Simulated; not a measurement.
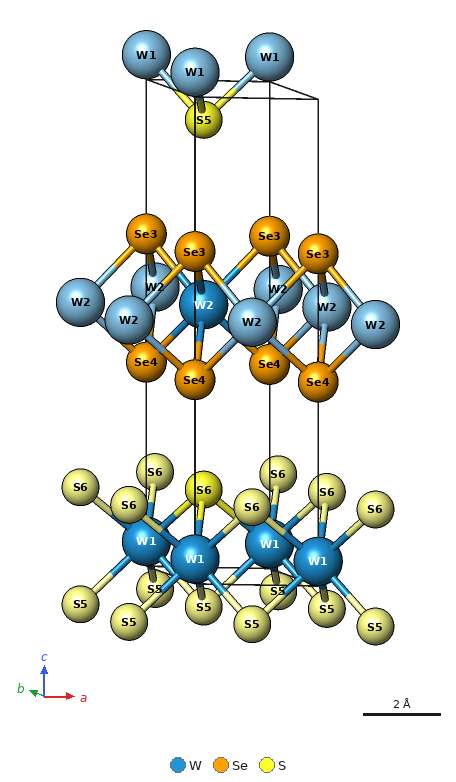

Fig. 1: The structure as given in the input (ball-and-stick view of the cell of the calculation, seen slightly off an axis; neighbours outside the cell are drawn fainter; atoms are numbered from 1 in the order of the input). An atom can appear more than once, as a periodic image.

# Band-structure calculation, with input and output: WSeS (part 1 of 2)

The run: band-structure calculation of WSeS (6 atoms in the cell). Method and program: DFT, r2SCANh, plane waves, PAW, no spin polarisation.

The structure derives from a Materials Project entry. The geometry comes from this level: r2scan-rvv10. Figures and captions count atoms from 1; the log counts them from 0 in places.

### The input
```yaml
crystal:
  lattice:
    - [3.2316455981, 0.0, 0.0]
    - [-1.6158227991, 2.798687184, 0.0]
    - [0.0, 0.0, 12.8311040298]
  atoms:
    - { symbol: W, position: [0.0, 0.0, 0.0508903875] }
    - { symbol: W, position: [0.3333333333, 0.6666666667, 0.5509773991] }
    - { symbol: Se, position: [0.0, 0.0, 0.6827059718] }
    - { symbol: Se, position: [0.0, 0.0, 0.4192494185] }
    - { symbol: S, position: [0.3333333333, 0.6666666667, -0.0693159689] }
    - { symbol: S, position: [0.3333333333, 0.6666666667, 0.171096782] }
kpoints:
  mp_grid: { grid: [6, 6, 2] }
  band_path:
    path:
      - [0.0, 0.0, 0.0]
      - [0.5, 0.0, 0.0]
      - [0.3333333333, 0.3333333333, 0.0]
      - [0.0, 0.0, 0.5]
      - [0.5, 0.0, 0.5]
      - [0.3333333333, 0.3333333333, 0.5]
    npoints: 1
hamiltonian:
  xc: r2scanh
scf:
  occupations: { method: fixed }
  n_extra_bands: 5
output:
  forces: true
  stress: true
  eigenvalues: true
  write_density: true
  write_potential: true
  elf: true
  volumetric_format: npy
```

Run on 4 threads of Arm Neoverse V1, 24 GiB of memory available, shared host.

Launched with:
```bash
dft run input.yaml --threads 4 --pin off --max-ram 5529MiB --backend cpu --events-out ev --progress --plain --runs-dir out
```

### What the program printed
```
Warning: output.stress: scf.convergence.dr2_threshold = 1e-7 eV (the SCF's general default) is looser than the 6e-10 eV advised for a printed stress (1e-10 eV for each atom of the cell: 6). What an SCF threshold leaves in a stress goes as its square root, and in the free energy as the threshold itself, and one threshold admits the most on a small cell: of the crystals measured, under no hybrid functional and no lock of the moments, on runs that ended without the residual-converged pass, on stresses that held no estimate of that error, the worst erred by over 100 MPa in a component at 1e-7 eV an atom and by under 5 at 1e-10. Set scf.convergence.dr2_threshold to 6e-10 eV or tighter. The threshold is an SCF's pass mark: one that does not reach it within its budget of iterations ends unconverged, or closes short of it on a stop that the run arms, and scf.convergence.dr2_threshold's page says what that costs each kind of run
Warning: output.stress: scf.exx.energy_threshold = 1e-6 eV is looser than the 6e-8 eV advised for a stress under a hybrid functional (1e-8 eV for each atom of the cell: 6). Every SCF of the exchange loop can meet its threshold on dr2 while the loop round them stops early: no threshold on dr2 bounds what that leaves in the stress. Set scf.exx.energy_threshold to 6e-8 eV or tighter. The threshold is the loop's pass mark: a loop that does not reach it within its budget of cycles ends unconverged, and scf.exx.energy_threshold's page has the law
scf.n_extra_bands = 5 over 36 filled bands (N_el = 72.0): the run solves 41 bands
Engine: dft, aarch64-unknown-linux-gnu
Pseudopotentials: kind: paw
Pseudopotential: W, paw, valence charge 14, recommended cutoff 500 eV (meta_gga), W.paw
Pseudopotential: Se, paw, valence charge 16, recommended cutoff 500 eV (meta_gga), Se.paw
Pseudopotential: S, paw, valence charge 6, recommended cutoff 500 eV (meta_gga), S.paw
Functional definition: r2SCANh
  parameter a = 0.1
  parameter k0 = 0.174
  parameter k1 = 0.065
  parameter a1 = 4.9479
  exchange = (1 - a)*r2scan_x(k0 = k0, k1 = k1, a1 = a1) + a*exact_x
  correlation = r2scan_c
davidson cushion auto → on  (no smearing: the cushion is to keep the highest requested band from converging to the state above it; pin scf.eigensolver.cushion to override)
Crystal: 6 atoms, lattice volume = 116.049 Å³
Basis set: ecut = 500 eV, 2945 PW (Γ), exchange–correlation on 96×96×384 points (64 copies of the dense FFT grid, shifted against one another)
Bands: 41, of which v1, the nominal top of the filled ones, is band 36 counted from 1 (35 counted from 0)
Symmetry: 6 space group operations
Space group: P3m1 (ITA 156), of the structure as read, at distance tolerance 4.9e-5 Å
k-points: 14 of 72 (time reversal used)
Non-local potential: W, projectors of the file, l = 0: 3, l = 1: 2, l = 2: 2, l = 3: 1
Non-local potential: Se, projectors of the file, l = 0: 2, l = 1: 2, l = 2: 3, l = 3: 1
Non-local potential: S, projectors of the file, l = 0: 2, l = 1: 2, l = 2: 2
PAW form: soft (Blöchl's): semilocal exchange-correlation on the pseudo side does not see the compensation charge
PAW frozen core: W, regenerated for the run's functional, and the local potential with it (the file was generated under x = pbe(κ = 0.804, μ = 0.2195149727645171), c = pbe(β = 0.06672455060314922))
PAW frozen core: Se, regenerated for the run's functional, and the local potential with it (the file was generated under x = pbe(κ = 0.804, μ = 0.2195149727645171), c = pbe(β = 0.06672455060314922))
PAW frozen core: S, regenerated for the run's functional, and the local potential with it (the file was generated under x = pbe(κ = 0.804, μ = 0.2195149727645171), c = pbe(β = 0.06672455060314922))
PAW one-centre angular grid: W, 590 points (default); XC on 160 Gauss nodes
PAW one-centre angular grid: Se, 590 points (default); XC on 160 Gauss nodes
PAW one-centre angular grid: S, 302 points (default); XC on 160 Gauss nodes
Initial density: superposition of atomic densities (neutral atoms: chi_scale 0, normalization atom), corrected by the library's trained network
Initial wavefunctions: pseudopotential atomic-orbital guess
Functional: x = r2scan, c = r2scan; τ floored in thin density (d = 2e-4 eV/Å³), warm-up for x = 0.9 r2scan + 0.1 exact, c = r2scan; τ floored in thin density (d = 2e-4 eV/Å³)
SCF iter   1: F=—  HF=-33566.793524 eV  |F-HF|=—  |Δ(HF+E_count)|=         —  Δρ=7.02e-3  dr2=5.29e-2  dr2_τ=1.11e-1  ethr=1.77e-3  ⟨swp⟩=6.3  Hψ=2388  notcnv=0
preconditioner: auto → none  [insulator: Δε(μ)=0.963 eV  Ē_g=8.489 eV  n_scr=40 (ndim 8)  ℏωp=20.7 eV  f_vac=0.040]
SCF iter   2: F=—  HF=-33566.932782 eV  |F-HF|=—  |Δ(HF+E_count)|=   1.39e-1  Δρ=5.52e-3  dr2=7.89e-2  dr2_τ=5.76e-3  ethr=7.34e-5  ⟨swp⟩=4.1  Hψ=1678  notcnv=0  defer=1
SCF iter   3: F=—  HF=-33566.932620 eV  |F-HF|=—  |Δ(HF+E_count)|=   1.62e-4  Δρ=4.05e-3  dr2=5.43e-2  dr2_τ=1.84e-3  ethr=7.34e-5  ⟨swp⟩=3.7  Hψ=1429  notcnv=0  defer=1
SCF iter   4: F=—  HF=-33566.928761 eV  |F-HF|=—  |Δ(HF+E_count)|=   3.86e-3  Δρ=2.04e-3  dr2=7.00e-3  dr2_τ=1.24e-4  ethr=7.34e-5  ⟨swp⟩=2.4  Hψ=1280  notcnv=0
SCF iter   5: F=—  HF=-33566.930149 eV  |F-HF|=—  |Δ(HF+E_count)|=   1.39e-3  Δρ=8.59e-4  dr2=2.16e-3  dr2_τ=1.28e-4  ethr=9.73e-6  ⟨swp⟩=3.5  Hψ=1453  notcnv=0
iter 6 solved again at ethr=4.86e-8 eV; its pass at ethr=3.00e-6 eV (dr2=3.50e-5 eV) is discarded
SCF iter   6: F=-33566.929960 eV  HF=-33566.929968 eV  |F-HF|=7.79e-6  |Δ(HF+E_count)|=   1.81e-4  Δρ=2.02e-4  dr2=3.97e-5  dr2_τ=9.49e-6  ethr=4.86e-8  ⟨swp⟩=4.0  Hψ=3060  notcnv=0
SCF 1 stopped early in 6 iterations: F = -33566.929960 eV  dr2 = 3.97e-5
  greatest PAW one-centre occupation: 1.000 electrons in one spin orbital (limit 2), on the Se atom at site 3 (counted from 0), in its partial waves of l = 2
Initial density: handed on by an earlier stage of this run
Initial wavefunctions: those handed on with the density
Functional: x = 0.9 r2scan + 0.1 exact, c = r2scan; τ floored in thin density (d = 2e-4 eV/Å³)
Frozen-core exchange: fock
SCF iter   1: F=—  HF=-33562.840645 eV  |F-HF|=—  |Δ(HF+E_count)|=         —  Δρ=3.01e-3  dr2=1.94e-2  dr2_τ=2.29e-3  ethr=5.51e-7  ⟨swp⟩=7.3  Hψ=2812  notcnv=0
preconditioner: auto → none  [insulator: Δε(μ)=1.281 eV  Ē_g=9.237 eV  n_scr=40 (ndim 8)  ℏωp=20.7 eV  f_vac=0.039]
SCF iter   2: F=—  HF=-33562.838152 eV  |F-HF|=—  |Δ(HF+E_count)|=   2.49e-3  Δρ=1.99e-3  dr2=1.71e-2  dr2_τ=1.38e-3  ethr=5.51e-7  ⟨swp⟩=5.0  Hψ=2274  notcnv=0
SCF iter   3: F=—  HF=-33562.835576 eV  |F-HF|=—  |Δ(HF+E_count)|=   2.58e-3  Δρ=6.99e-4  dr2=7.23e-4  dr2_τ=5.15e-5  ethr=5.51e-7  ⟨swp⟩=5.0  Hψ=1879  notcnv=0
SCF iter   4: F=—  HF=-33562.836972 eV  |F-HF|=—  |Δ(HF+E_count)|=   1.40e-3  Δρ=4.04e-4  dr2=1.90e-4  dr2_τ=4.70e-6  ethr=5.51e-7  ⟨swp⟩=3.2  Hψ=1542  notcnv=0
SCF iter   5: F=—  HF=-33562.836978 eV  |F-HF|=—  |Δ(HF+E_count)|=   6.22e-6  Δρ=2.01e-4  dr2=2.65e-4  dr2_τ=2.46e-6  ethr=2.62e-7  ⟨swp⟩=3.4  Hψ=1440  notcnv=0
SCF iter   6: F=—  HF=-33562.836952 eV  |F-HF|=—  |Δ(HF+E_count)|=   2.61e-5  Δρ=1.38e-4  dr2=2.16e-5  dr2_τ=9.23e-7  ethr=2.62e-7  ⟨swp⟩=3.1  Hψ=1370  notcnv=0
SCF iter   7: F=—  HF=-33562.836952 eV  |F-HF|=—  |Δ(HF+E_count)|=   7.25e-7  Δρ=4.50e-5  dr2=3.31e-6  dr2_τ=1.12e-7  ethr=2.72e-8  ⟨swp⟩=2.6  Hψ=1296  notcnv=0
SCF iter   8: F=—  HF=-33562.836975 eV  |F-HF|=—  |Δ(HF+E_count)|=   2.26e-5  Δρ=3.80e-5  dr2=5.07e-6  dr2_τ=1.91e-7  ethr=2.19e-9  ⟨swp⟩=4.1  Hψ=1741  notcnv=0
SCF iter   9: F=-33562.836974 eV  HF=-33562.836974 eV  |F-HF|=6.36e-8  |Δ(HF+E_count)|=   8.10e-7  Δρ=6.61e-6  dr2=1.14e-7  dr2_τ=2.29e-9  ethr=2.19e-9  ⟨swp⟩=4.0  Hψ=1446  notcnv=0
SCF 2 stopped early in 9 iterations: F = -33562.836974 eV  dr2 = 1.14e-7
  Residual-converged pass: ⟨swp⟩=3.6  Hψ=1681  notcnv=0  max |occ|·‖R‖ = 6.3e-6 eV (tolerance 6.7e-6 eV)  dr2=1.11e-7  dr2_τ=2.38e-9  dr2_onsite=5.91e-9  max |Δocc| = 0.0e0
hybrid outer 1: dexx = +1.378e-3 eV, tail = 1.80e-6 eV
Frozen-core exchange: fock
SCF iter   1: F=—  HF=-33562.836995 eV  |F-HF|=—  |Δ(HF+E_count)|=         —  Δρ=8.31e-6  dr2=7.00e-8  dr2_τ=2.08e-8  ethr=1.25e-8  ⟨swp⟩=2.8  Hψ=1293  notcnv=0
preconditioner: auto → none  [insulator: Δε(μ)=1.256 eV  Ē_g=9.205 eV  n_scr=40 (ndim 8)  ℏωp=20.7 eV  f_vac=0.039]
SCF iter   2: F=—  HF=-33562.836995 eV  |F-HF|=—  |Δ(HF+E_count)|=   4.25e-8  Δρ=3.65e-6  dr2=1.76e-8  dr2_τ=5.72e-10  ethr=8.74e-11  ⟨swp⟩=4.0  Hψ=2040  notcnv=0
SCF iter   3: F=—  HF=-33562.836995 eV  |F-HF|=—  |Δ(HF+E_count)|=  6.62e-10  Δρ=1.21e-6  dr2=2.96e-9  dr2_τ=1.40e-10  ethr=1.46e-11  ⟨swp⟩=3.0  Hψ=1570  notcnv=0
SCF iter   4: F=-33562.836995 eV  HF=-33562.836995 eV  |F-HF|=1.06e-9  |Δ(HF+E_count)|=   2.01e-8  Δρ=7.72e-7  dr2=1.29e-9  dr2_τ=4.66e-11  ethr=1.99e-12  ⟨swp⟩=4.9  Hψ=1715  notcnv=0  defer=1
SCF 3 converged in 4 iterations: F = -33562.836995 eV  dr2 = 1.29e-9
  Residual-converged pass: ⟨swp⟩=3.0  Hψ=1260  notcnv=0  max |occ|·‖R‖ = 7.6e-7 eV (tolerance 7.7e-7 eV)  dr2=1.29e-9  dr2_τ=4.70e-11  dr2_onsite=1.47e-10  max |Δocc| = 0.0e0
```

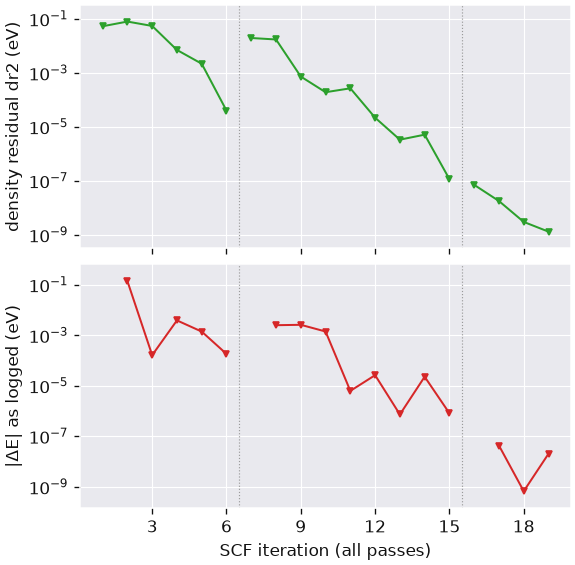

Fig. 2: Convergence of the self-consistent field: density residual dr2 and size of the energy change against the SCF iteration. The run starts with a semilocal functional; after that each stretch between dotted lines is one SCF of the hybrid functional between two exact rebuilds of the exchange operator by the outer loop. Early passes are stopped at a loose threshold. The passes take 6, 9 and 4 iterations.

```
hybrid outer 2: dexx = +2.603e-8 eV, tail = 3.20e-9 eV, Δε = 4.10e-4 eV (about 2.30e-5 eV left of the loop's levels), ΔF = 8.43e-4 eV/Å (tail 6.24e-4)
the search or the solves at the SCF's close seem to have found levels that the self-consistency loop had missed (the run counts 1). By its estimate they hold under 1e-12 electrons; where the run keeps them, the occupations were computed again with them
NSCF: frozen V_eff on 6 k-points
hybrid SCF converged: 2 outer / 13 inner (+6 warm-up), last move |dexx| = 2.60e-8 eV, tail = 3.20e-9 eV
Stability not checked: this state was not tested for a lower state beside it, because the functional holds exact exchange (a hybrid, or Hartree-Fock), whose exchange loop this test does not read (fock_operator; see scf.lower_state_search)
Free energy (F): -33562.836995 eV
Frozen-core exchange: fock
Harris-Foulkes:  -33562.836995 eV  (|F-HF|=1.06e-9)
Internal energy: -33562.836995 eV  (E = F + TS)
E sigma→0 (E₀):  -33562.836995 eV
Fermi energy:    11.651308 eV
--- Per-component energies (eV) ---
  E_band       = -1190.809689
  E_kinetic    = 1355.015927
  E_local      = -9734.151957  (includes V_loc(G=0)·N_el)
  E_nonlocal   = -1130.700048
  E_hartree    = 4564.649623
  E_xc         = -800.544755
  E_vxc        = -835.475947  (∫ρ·V_xc dr)
  E_exx        = -108.196592  (= α·E_x^exact, valence–valence)
  E_paw        = -22221.060759  (= ΣΔE_a)
  E_vpaw       = 201.729418  (= ΣTr[D̂ρ^β])
  E_aug_tail   = -0.000511  (compensation charges beyond the density's cutoff)
  E_vtau       = 39.868038  (kinetic-family band-sum trace: ∫τ·v_τ [+ j·A + Jᵃ·Aᵃ] dr)
  E_ewald      = -5480.274677
  E_core_change = -7.573245  (= ΣΔE_core)
  E_smearing   = -0.000000  (= −TS)
  E_closure    = -0.000000  (closes the sum)
  Σ components = -33562.836995   (vs F -33562.836995, Δ=0.00e0)
--- Forces (eV/Å), atoms counted from 1 ---
  atom   1  W      0.00000000     0.00000000     0.00022051
  atom   2  W     -0.00000000    -0.00000000    -0.00011336
  atom   3  Se    -0.00000000     0.00000000    -0.20088770
  atom   4  Se     0.00000000    -0.00000000     0.19995279
  atom   5  S     -0.00000000    -0.00000000     0.18146855
  atom   6  S     -0.00000000    -0.00000000    -0.18070004
  max |Σ_I F_I| component: 5.92e-5 eV/Å
--- Stress (GPa, compression-positive) ---
       -0.050781       0.000000      -0.000000
        0.000000      -0.050781       0.000000
       -0.000000       0.000000      -0.142345
  P = ⅓ Tr σ = -0.0813 GPa (-0.813 kbar)
--- Band table (eV; the first three rows and the last of 14) ---
  k-point 0: bands = ["-66.5013", "-65.6493", "-38.3808", "-38.3808", "-38.3801", "-38.3801", "-38.3494", "-38.3494", "-38.3481", "-38.3481", "-38.3364", "-38.3342", "-29.6136", "-29.4916", "-29.4916", "-28.8498", "-28.6357", "-28.6357", "-5.1821", "-4.6652", "-3.5135", "-3.1347", "3.6912", "4.8296", "7.4548", "7.4548", "7.7146", "8.8078", "8.8078", "9.0243", "9.0243", "10.0589", "10.3457", "10.3457", "10.4979", "11.6513", "14.2925", "14.2925", "14.4874", "14.4874", "15.3725"]
  k-point 1: bands = ["-66.5013", "-65.6493", "-38.3808", "-38.3808", "-38.3801", "-38.3801", "-38.3494", "-38.3494", "-38.3481", "-38.3481", "-38.3364", "-38.3342", "-29.6136", "-29.4916", "-29.4916", "-28.8498", "-28.6357", "-28.6357", "-5.1689", "-4.7001", "-3.3321", "-3.2993", "3.9410", "4.4402", "7.4548", "7.4548", "8.5851", "8.7929", "8.8071", "8.8071", "9.0252", "9.0252", "10.3452", "10.3452", "11.3124", "11.3740", "14.2914", "14.2914", "14.4917", "14.4917", "15.3761"]
  k-point 2: bands = ["-66.4971", "-65.6451", "-38.3805", "-38.3804", "-38.3792", "-38.3786", "-38.3497", "-38.3496", "-38.3490", "-38.3482", "-38.3357", "-38.3334", "-29.5982", "-29.5764", "-29.5114", "-28.8326", "-28.7198", "-28.6552", "-4.7344", "-4.1928", "-3.3076", "-2.9463", "4.2273", "5.3912", "6.4685", "7.0575", "7.8276", "7.8813", "8.1544", "8.1975", "9.3651", "9.4714", "9.6516", "10.3020", "10.4125", "10.9028", "13.8839", "14.1330", "14.3106", "14.6254", "15.0069"]
  k-point 13: bands = ["-66.4824", "-65.6304", "-38.3785", "-38.3766", "-38.3766", "-38.3763", "-38.3521", "-38.3510", "-38.3499", "-38.3495", "-38.3333", "-38.3307", "-29.7377", "-29.7092", "-29.5436", "-28.8788", "-28.8519", "-28.7713", "-2.7429", "-2.5144", "-1.9300", "-1.8993", "4.6337", "4.9928", "5.4505", "5.5805", "5.9824", "6.3709", "6.6157", "6.9757", "7.6647", "7.8108", "8.2407", "8.6999", "10.7575", "11.5106", "12.9083", "13.9856", "14.8662", "14.9714", "15.5468"]
```

### File bands.tsv
```
# k_distance	band_0	band_1	band_2	band_3	band_4	band_5	band_6	band_7	band_8	band_9	band_10	band_11	band_12	band_13	band_14	band_15	band_16	band_17	band_18	band_19	band_20	band_21	band_22	band_23	band_24	band_25	band_26	band_27	band_28	band_29	band_30	band_31	band_32	band_33	band_34	band_35	band_36	band_37	band_38	band_39	band_40
# fermi_ev = 11.651308
# lock_threshold_ev = 1e-6
# [0, 0, 0] at k_distance = 0.000000
# [0.5, 0, 0] at k_distance = 1.122524
# [0.3333333333, 0.3333333333, 0] at k_distance = 1.770613
# [0, 0, 0.5] at k_distance = 3.089714
# [0.5, 0, 0.5] at k_distance = 4.212237
# [0.3333333333, 0.3333333333, 0.5] at k_distance = 4.860327
# levels_relative_to = fermi_ev
# free_energy_ev = -33562.836995
# largest_residual_norms_ev = 1.371e-4 1.449e-4 3.550e-4 5.353e-4 3.919e-4 4.120e-4 4.955e-4 4.490e-4 4.089e-4 4.679e-4 4.436e-4 3.852e-4 3.628e-4 3.527e-4 3.421e-4 2.873e-4 3.224e-4 3.238e-4 5.553e-4 6.414e-4 5.696e-4 5.098e-4 3.540e-4 3.274e-4 5.163e-4 4.561e-4 1.061e-3 9.845e-4 3.240e-4 3.886e-4 1.023e-3 7.815e-4 3.666e-4 6.081e-4 9.270e-4 1.399e-3 8.832e-4 8.894e-4 7.554e-4 1.082e-3 1.207e-3
0.000000	-78.152580	-77.300573	-50.032066	-50.032066	-50.031435	-50.031435	-50.000691	-50.000691	-49.999360	-49.999360	-49.987739	-49.985519	-41.264949	-41.142956	-41.142956	-40.501131	-40.287004	-40.287004	-16.833408	-16.316530	-15.164763	-14.785996	-7.960118	-6.821681	-4.196524	-4.196524	-3.936703	-2.843550	-2.843550	-2.626973	-2.626973	-1.592410	-1.305624	-1.305624	-1.153398	0.000000	2.641217	2.641217	2.836106	2.836106	3.721178
```

The r2SCANh single point behind this (6 atoms in its input) took 1.9 min of wall time on 4 threads of Arm Neoverse V1. The machine was shared with other jobs. The program was a development build.
